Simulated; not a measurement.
FeSi: single-point calculation

System: FeSi (Pnma, 8 atoms in the cell).
Method: DFT, PBE, plane waves, PAW, spin-polarised.

The structure was made by swapping elements on the sites of another compound; it need not be a known phase. Figures and captions count atoms from 1; the log counts them from 0 in places.

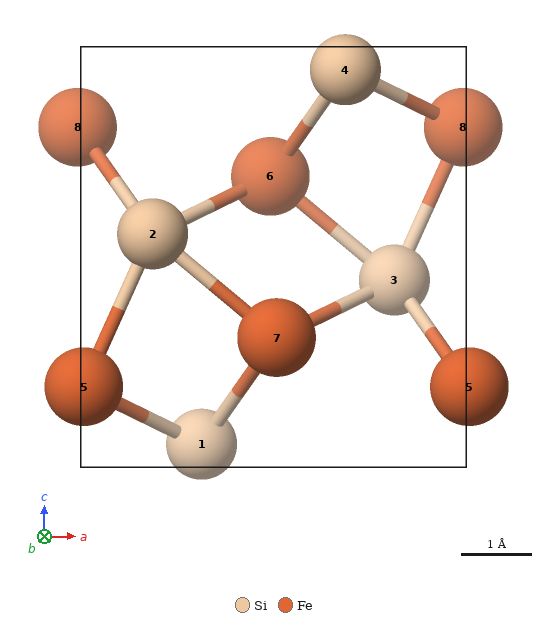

Figure 1. The structure as given in the input (ball-and-stick view of the cell of the calculation, along the b axis; atoms are numbered from 1 in the order of the input).

## Input file
```yaml
crystal:
  lattice:
    - [5.5220316259, 0.0, 0.0]
    - [0.0, 2.7913127015, 0.0]
    - [0.0, 0.0, 6.0236596442]
  atoms:
    - { symbol: Si, position: [0.313514389, 0.75, 0.0548611306] }
    - { symbol: Si, position: [0.186485611, 0.25, 0.5548611306] }
    - { symbol: Si, position: [0.813514389, 0.75, 0.4451388694] }
    - { symbol: Si, position: [0.686485611, 0.25, 0.9451388694] }
    - { symbol: Fe, position: [0.0079935488, 0.25, 0.1915880106], spin: 1.39 }
    - { symbol: Fe, position: [0.4920064512, 0.75, 0.6915880106], spin: 1.39 }
    - { symbol: Fe, position: [0.5079935488, 0.25, 0.3084119894], spin: 1.39 }
    - { symbol: Fe, position: [0.9920064512, 0.75, 0.8084119894], spin: 1.39 }
basis:
  ecutwfc: 420
kpoints:
  mp_grid: { grid: [8, 12, 6] }
hamiltonian:
  xc: pbe
scf:
  occupations: { method: gaussian, width: 0.1 }
  lower_state_search: standard
output:
  forces: true
  eigenvalues: true
  stress: true
magnetization:
  spin_polarized: true
```

Launch command:
```bash
dft run input.yaml --threads 2 --pin off --max-ram 5120MiB --backend cpu --events-out ev --progress --plain --runs-dir out
```

## Output
```
Engine: dft, x86_64-unknown-linux-gnu
Pseudopotentials: kind: paw
Pseudopotential: Si, paw, valence charge 4, recommended cutoff 420 eV (normal), Si.paw
Pseudopotential: Fe, paw, valence charge 16, recommended cutoff 420 eV (normal), Fe.paw
Functional definition: PBE
  parameter kappa = 0.804
  parameter beta = 0.06672455060314922
  exchange = pbe_x(kappa = kappa, mu = beta*pi^2/3)
  correlation = pbe_c(beta = beta)
Crystal: 8 atoms, lattice volume = 92.847 Å³
Basis set: ecut = 420 eV, 1835 PW (Γ), exchange–correlation on 80×40×90 points (8 copies of the dense FFT grid, shifted against one another)
Bands: 52, of which v1, the nominal top of the filled ones, is band 40 counted from 1 (39 counted from 0)
Symmetry: 8 space group operations
Space group: Pnma (ITA 62), of the structure as read, at distance tolerance 4.5e-5 Å
Magnetic group: BNS 62.441 (UNI 539), of the structure as read, at distance tolerance 4.5e-5 Å
k-points: 140 of 576
Non-local potential: Si, projectors of the file, l = 0: 2, l = 1: 2, l = 2: 2
Non-local potential: Fe, projectors of the file, l = 0: 3, l = 1: 2, l = 2: 3, l = 3: 1
PAW form: soft (Blöchl's): semilocal exchange-correlation on the pseudo side does not see the compensation charge
PAW one-centre angular grid: Si, 110 points (default); XC on 64 Gauss nodes
PAW one-centre angular grid: Fe, 590 points (default); XC on 64 Gauss nodes
Initial density: superposition of atomic densities (chi_scale 0.1, normalization cell)
Starting moments: Σ|m| = 5.56 μB on 4 of 8 sites
Initial wavefunctions: pseudopotential atomic-orbital guess
Functional: x = pbe(κ = 0.804, μ = 0.2195149727645171), c = pbe(β = 0.06672455060314922)
SCF iter   1: F=—  HF=-20466.334239 eV  |F-HF|=—  |Δ(HF+E_count)|=         —  Δρ=9.51e-2 (↑9.51e-2 ↓3.04e-2)  dr2=6.78e0  dr2_m=1.70e0  M=2.642 μB ∫|m|=3.275 μB  β_m=0.30  ethr=3.10e-3  ⟨swp⟩=6.8  Hψ=55572  notcnv=0  defer=64
Mixer restart at iter 1: flushing history
preconditioner: auto → Kerker (q_TF=auto, 2.661 Å⁻¹)  [metal: Δε(μ)=0.003 eV  Ē_g=6.802 eV  σ=0.100 eV  W_gap=0.02  n_scr=30 (ndim 8)  ℏωp=26.7 eV  f_vac=0.000  D(μ)=7.96/eV (n_scr^D=94)]
spin=Collinear: Kerker preconditioning applied to the charge; magnetization (m = ρ↑ − ρ↓) channel mixes plain (no charge-response kernel on spin).
SCF iter   2: F=—  HF=-20463.492290 eV  |F-HF|=—  |Δ(HF+E_count)|=    2.84e0  Δρ=3.41e-2 (↑3.41e-2 ↓2.74e-2)  dr2=8.77e-1  dr2_m=5.24e-1  M=2.902 μB ∫|m|=3.563 μB  β_m=0.37  ethr=3.10e-3  ⟨swp⟩=2.1  Hψ=23748  notcnv=0  defer=1280
SCF iter   3: F=—  HF=-20465.714230 eV  |F-HF|=—  |Δ(HF+E_count)|=    2.22e0  Δρ=2.75e-2 (↑2.05e-2 ↓2.75e-2)  dr2=8.49e-1  dr2_m=3.37e-1  M=2.657 μB ∫|m|=3.314 μB  β_m=0.68  ethr=1.10e-3  ⟨swp⟩=2.0  Hψ=16376  notcnv=0  defer=1280
SCF iter   4: F=—  HF=-20468.107206 eV  |F-HF|=—  |Δ(HF+E_count)|=    2.39e0  Δρ=1.78e-2 (↑6.15e-3 ↓1.78e-2)  dr2=4.84e-1  dr2_m=8.04e-2  M=2.057 μB ∫|m|=2.624 μB  β_m=0.84  ethr=1.06e-3  ⟨swp⟩=2.7  Hψ=24385  notcnv=0  defer=1279
SCF iter   5: F=—  HF=-20468.194776 eV  |F-HF|=—  |Δ(HF+E_count)|=   8.76e-2  Δρ=1.42e-2 (↑1.18e-2 ↓1.42e-2)  dr2=5.10e-1  dr2_m=2.37e-3  M=1.636 μB ∫|m|=2.040 μB  β_m=0.92  ethr=6.05e-4  ⟨swp⟩=3.0  Hψ=27679  notcnv=0  defer=1201
SCF iter   6: F=—  HF=-20468.209273 eV  |F-HF|=—  |Δ(HF+E_count)|=   1.45e-2  Δρ=6.41e-3 (↑6.41e-3 ↓5.59e-3)  dr2=1.17e-1  dr2_m=2.39e-4  M=1.713 μB ∫|m|=2.138 μB  β_m=0.96  ethr=6.05e-4  ⟨swp⟩=2.0  Hψ=18272  notcnv=0  defer=1209
SCF iter   7: F=—  HF=-20468.210261 eV  |F-HF|=—  |Δ(HF+E_count)|=   9.88e-4  Δρ=2.65e-3 (↑2.65e-3 ↓1.18e-3)  dr2=1.21e-2  dr2_m=5.11e-4  M=1.747 μB ∫|m|=2.184 μB  β_m=0.98  ethr=1.47e-4  ⟨swp⟩=2.0  Hψ=20014  notcnv=0  defer=1209
SCF iter   8: F=—  HF=-20468.209539 eV  |F-HF|=—  |Δ(HF+E_count)|=   7.22e-4  Δρ=8.30e-4 (↑8.30e-4 ↓4.62e-4)  dr2=1.55e-4  dr2_m=3.43e-4  M=1.742 μB ∫|m|=2.176 μB  β_m=0.99  ethr=1.51e-5  ⟨swp⟩=2.1  Hψ=19404  notcnv=0  defer=1205
SCF iter   9: F=—  HF=-20468.209502 eV  |F-HF|=—  |Δ(HF+E_count)|=   3.71e-5  Δρ=1.28e-4 (↑8.19e-5 ↓1.28e-4)  dr2=5.74e-6  dr2_m=6.20e-6  M=1.728 μB ∫|m|=2.152 μB  β_m=0.88  ethr=1.94e-7  ⟨swp⟩=2.2  Hψ=22762  notcnv=0  defer=1205
SCF iter  10: F=—  HF=-20468.209520 eV  |F-HF|=—  |Δ(HF+E_count)|=   1.78e-5  Δρ=4.83e-5 (↑3.34e-5 ↓4.83e-5)  dr2=5.79e-7  dr2_m=1.14e-6  M=1.729 μB ∫|m|=2.154 μB  β_m=0.94  ethr=7.17e-9  ⟨swp⟩=2.2  Hψ=24392  notcnv=0  defer=1205
SCF iter  11: F=—  HF=-20468.209520 eV  |F-HF|=—  |Δ(HF+E_count)|=   2.97e-7  Δρ=6.87e-6 (↑3.21e-6 ↓6.87e-6)  dr2=3.36e-8  dr2_m=7.08e-9  M=1.730 μB ∫|m|=2.156 μB  β_m=0.97  ethr=7.23e-10  ⟨swp⟩=2.5  Hψ=24373  notcnv=0  defer=1205
SCF iter  12: F=-20468.209520 eV  HF=-20468.209520 eV  |F-HF|=5.31e-8  |Δ(HF+E_count)|=   1.81e-8  Δρ=4.47e-6 (↑4.47e-6 ↓3.75e-6)  dr2=5.50e-8  dr2_m=1.64e-10  M=1.730 μB ∫|m|=2.156 μB  ethr=4.20e-11  ⟨swp⟩=7.5  Hψ=55597  notcnv=0
SCF 1 converged in 12 iterations: F = -20468.209520 eV  dr2 = 5.50e-8
  greatest PAW one-centre occupation: 1.000 electrons in one spin orbital (limit 2), on the Fe atom at site 7 (counted from 0), in its partial waves of l = 0
```

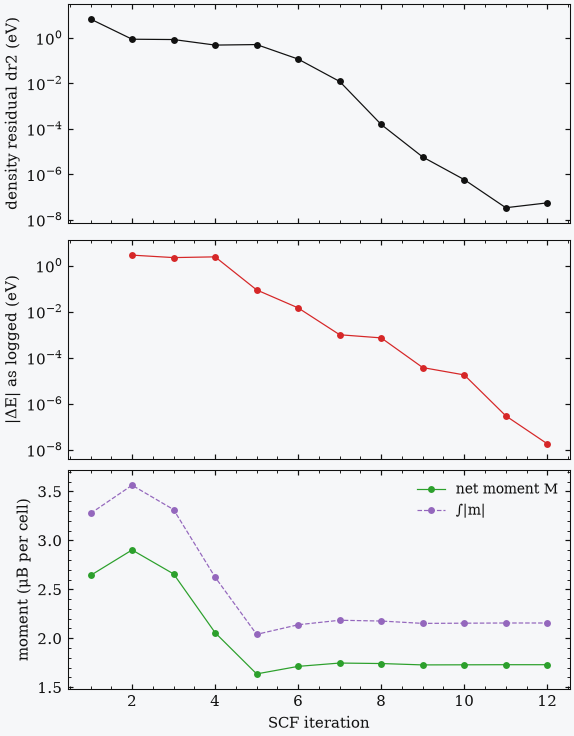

Figure 2. Convergence of the self-consistent field: density residual dr2, size of the energy change and magnetic moment against the SCF iteration. The residual falls almost steadily, with no more than small rises. The net moment goes from 2.6 to 1.7 μB per cell.

```
SCF converged after 12 iterations
Magnetization: 1.7300 μB (40.8650 up, 39.1350 down)
Absolute magnetization: 2.1558 μB (∫|ρ↑−ρ↓|, with the PAW one-centre terms)
Spin contamination: 0.0309 ħ² per cell (⟨S²⟩ above its minimum at these occupations)
Per-site moments (μB) at R_I (Å): [(-0.02271552975971119, 0.9546305422060758), (-0.022715529759711087, 0.954630542206076), (-0.022715529759711115, 0.9546305422060758), (-0.022715529759711278, 0.9546305422060758), (0.47165652446924694, 0.9546305422060758), (0.4716565244692475, 0.9546305422060758), (0.47165652446924755, 0.954630542206076), (0.47165652446924705, 0.9546305422060758)]
Free energy (F): -20468.209520 eV
Harris-Foulkes:  -20468.209520 eV  (|F-HF|=5.31e-8)
Internal energy: -20468.172566 eV  (E = F + TS)
E sigma→0 (E₀):  -20468.191043 eV
Entropy (-TS):   -0.036955 eV (-4.619 meV/atom)
Fermi energy:    15.328581 eV
--- Per-component energies (eV) ---
  E_band       = -890.064526
  E_kinetic    = 1602.591172
  E_local      = -10833.381148  (includes V_loc(G=0)·N_el)
  E_nonlocal   = 955.002856
  E_hartree    = 4695.581868
  E_xc         = -706.702704
  E_vxc        = -813.703696  (∫ρ·V_xc dr)
  E_paw        = -7507.123844  (= ΣΔE_a)
  E_vpaw       = -1191.772830  (= ΣTr[D̂ρ^β])
  E_aug_tail   = 0.003307  (compensation charges beyond the density's cutoff)
  E_ewald      = -8674.144071
  E_smearing   = -0.036955  (= −TS)
  E_closure    = 0.000000  (closes the sum)
  Σ components = -20468.209520   (vs F -20468.209520, Δ=0.00e0)
--- Forces (eV/Å), atoms counted from 1 ---
  atom   1  Si    -0.00028629    -0.00000000     0.00064731
  atom   2  Si     0.00028629    -0.00000000     0.00064731
  atom   3  Si    -0.00028629     0.00000000    -0.00064731
  atom   4  Si     0.00028629    -0.00000000    -0.00064731
  atom   5  Fe     0.00094797    -0.00000000    -0.00275637
  atom   6  Fe    -0.00094797    -0.00000000    -0.00275637
  atom   7  Fe     0.00094797     0.00000000     0.00275637
  atom   8  Fe    -0.00094797     0.00000000     0.00275637
  max |Σ_I F_I| component: 3.47e-18 eV/Å
--- Stress (GPa, compression-positive) ---
        0.020847      -0.000000      -0.000000
       -0.000000      -0.006050       0.000000
       -0.000000       0.000000       0.039005
  P = ⅓ Tr σ = 0.0179 GPa (0.179 kbar)
--- Band table (eV; the first three rows and the last of 280) ---
  k-point 0 ↑: bands = ["-71.5296", "-71.5242", "-71.5188", "-71.5136", "-37.6752", "-37.6705", "-37.6457", "-37.6402", "-37.6231", "-37.6175", "-37.6017", "-37.5917", "-37.5521", "-37.5491", "-37.4955", "-37.4868", "2.6646", "4.9983", "7.1793", "7.2801", "9.0615", "9.1148", "10.9049", "11.6636", "11.7849", "12.5615", "12.7493", "13.1024", "13.2309", "13.5343", "13.5385", "13.7665", "13.7795", "13.9347", "14.0149", "14.3682", "14.3817", "14.7449", "14.9955", "15.0479", "15.1123", "15.2590", "15.5910", "16.7975", "17.5031", "19.6596", "20.7429", "20.7727", "21.1753", "22.5736", "23.3296", "24.1872"]
  k-point 1 ↑: bands = ["-71.5293", "-71.5248", "-71.5182", "-71.5139", "-37.6746", "-37.6705", "-37.6453", "-37.6406", "-37.6226", "-37.6178", "-37.6013", "-37.5926", "-37.5520", "-37.5494", "-37.4948", "-37.4873", "2.7689", "4.7302", "7.2248", "7.3854", "8.7291", "9.7519", "10.4204", "11.7412", "11.9466", "12.6128", "12.7466", "13.0800", "13.2594", "13.5787", "13.6196", "13.7314", "13.7792", "13.9656", "14.0926", "14.2833", "14.3224", "14.7669", "14.9271", "15.0156", "15.1003", "15.1923", "15.6454", "16.8104", "17.6984", "19.7807", "19.8407", "20.9266", "21.3171", "22.3254", "23.5748", "23.9154"]
  k-point 2 ↑: bands = ["-71.5286", "-71.5261", "-71.5169", "-71.5145", "-37.6732", "-37.6708", "-37.6445", "-37.6418", "-37.6214", "-37.6187", "-37.6000", "-37.5950", "-37.5516", "-37.5501", "-37.4931", "-37.4888", "3.0745", "4.1534", "7.3489", "7.5375", "8.6486", "9.6426", "10.6727", "11.9172", "11.9472", "12.7295", "12.7301", "12.8542", "13.3373", "13.6061", "13.6802", "13.8012", "13.8293", "14.0415", "14.1023", "14.2259", "14.2777", "14.7665", "14.7910", "14.9143", "14.9825", "15.0660", "15.8867", "16.6472", "18.2350", "19.3466", "20.3283", "20.4180", "21.1312", "21.7255", "22.6805", "23.6006"]
  k-point 139 ↓: bands = ["-70.9681", "-70.9681", "-70.9681", "-70.9681", "-37.1803", "-37.1803", "-37.1803", "-37.1803", "-37.1022", "-37.1022", "-37.1022", "-37.1022", "-36.9697", "-36.9697", "-36.9697", "-36.9697", "7.9913", "7.9913", "7.9913", "7.9913", "9.8739", "9.8739", "9.8739", "9.8739", "12.9255", "12.9255", "12.9255", "12.9255", "13.1416", "13.1416", "13.1416", "13.1416", "14.1347", "14.1347", "14.1347", "14.1347", "15.0477", "15.0477", "15.0477", "15.0477", "16.3808", "16.3808", "16.3808", "16.3808", "19.1807", "19.1807", "19.1807", "19.1807", "20.0898", "20.0898", "20.0898", "20.0898"]
```

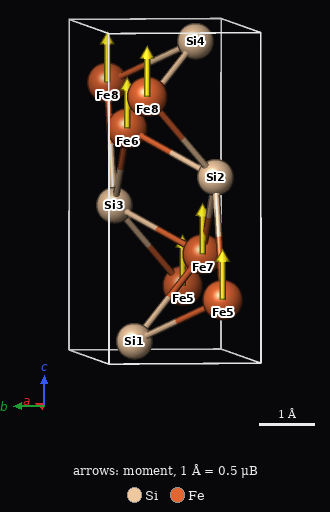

Figure 3. Magnetic moments of the sites as yellow arrows (ball-and-stick view of the cell of the calculation, seen at an oblique angle; atoms are numbered from 1 in the order of the input); small moments hardly show. The run is collinear, so the axis drawn is arbitrary. Site moments: all 4 Fe atoms (0.47 μB). They are counted near the atoms and needn't add up to the moment of the cell.

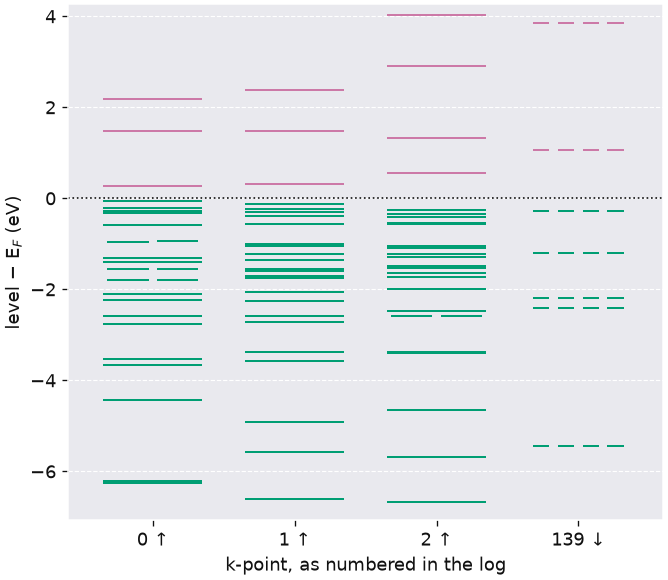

Figure 4. Kohn–Sham levels near the Fermi level (dotted) at the few k-points that the log prints; levels within 0.02 eV of each other stand side by side. The system is metallic on the full mesh.

## Key numbers

| quantity | value |
| --- | --- |
| outcome | converged |
| space group (tolerance 0.01 Å) | Pnma (62) |
| electrons treated | 80 |
| free energy | −20468.2095 eV |
| Fermi energy | 15.329 eV |
| gap on the k-point mesh | none (metallic) |
| net moment of the cell | 1.73 μB |
| integrated absolute moment | 2.16 μB |
| pressure | 0.02 GPa |
| largest force (length of the vector) | 0.003 eV/Å |
| hardware | 2 threads of Intel Xeon @ 2.50GHz (Skylake/Cascade Lake), 32 GiB of memory available, shared host |
| wall time | 92 s (CPU time 3 min) |
| peak memory | 1.1 GiB |

## Remarks

Settings chosen away from the usual ones: scf.lower_state_search set to standard.
